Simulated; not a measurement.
## BAs (F-43m): refractive index against wavelength

The refractive index of BAs (F-43m) below the direct gap (3.28 eV on the mesh) is read from one computed spectrum, n = √(Re ε).

Symmetry: F-43m, No. 216, cubic system. The conventional cell has a = 4.777 Å, b = 4.777 Å, c = 4.777 Å, α = 90.00°, β = 90.00°, γ = 90.00°. As on site c is surrounded by 4 B at 2.07 Å. B on site a has 4 As at 2.07 Å as nearest neighbours.

Method: PBE, independent particles, k-mesh 12×12×12 with interpolation inside its cells, Gaussian parameter 0.1 eV.

Launch of the response step: `dft run input.yaml --threads 4 --pin off --max-ram 8192MiB --backend cpu --events-out ev --progress --plain --runs-dir out`. The run took 6 s, on 4 threads of Arm Neoverse V2 (shared host).

| wavelength (nm) | photon energy E (eV) | n |
| --- | --- | --- |
| 1550 | 0.800 | 3.2100 |
| 1310 | 0.946 | 3.2232 |
| 1064 | 1.165 | 3.2475 |
| 850 | 1.459 | 3.2901 |
| 700 | 1.771 | 3.3503 |
| 633 | 1.959 | 3.3952 |
| 532 | 2.331 | ? |

In the single-oscillator model n² − 1 = E₀E_d/(E₀² − E²), so 1/(n² − 1) = E₀/E_d − E²/(E₀E_d) is linear in E².

Working, on the rows shown:

| x = E² (eV²) | y = 1/(n² − 1) |
| --- | --- |
| 0.639837 | 0.107479 |
| 0.895757 | 0.106507 |
| 1.35784 | 0.104753 |
| 2.12762 | 0.101784 |
| 3.13716 | 0.0978042 |
| 3.83641 | 0.0949904 |

Means: x̄ = 1.9991, ȳ = 0.10222. Σ(x − x̄)(y − ȳ) = -0.03187, Σ(x − x̄)² = 8.164. Slope = -0.03187 / 8.164 = -0.003904; intercept = ȳ − slope · x̄ = 0.11002. Turned back into n, the line misses the rows shown by at most 0.00096.

Problem. Predict the last column of the withheld row from the fit.

Solution. At x = 5.4314 the line gives y = 0.088821, that is 3.5012. The run gave 3.5104, so the extrapolation is off by 0.0092, 3 % of the range in the table.

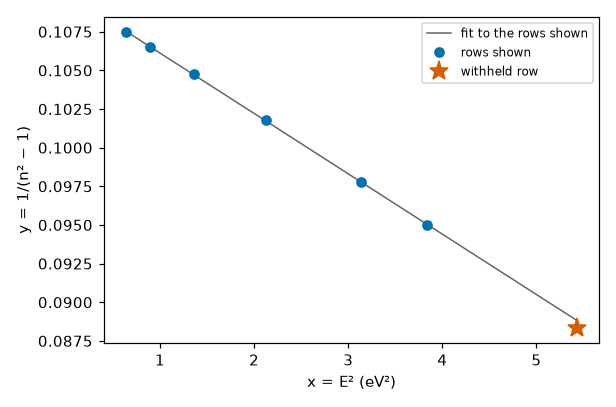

Refitted with all rows, the slope is -0.003985 and the intercept 0.11015. These give E₀ = √(intercept/−slope) = 5.26 eV and E_d = E₀/intercept = 47.7 eV; E₀ is 1.6 times the direct gap. The electronic limit at long wavelengths, without lattice vibrations, is n = √(1 + 1/intercept) = 3.175. Excitons are left out and so are local fields; PBE gaps are as a rule too small. Spin-orbit coupling is left out.
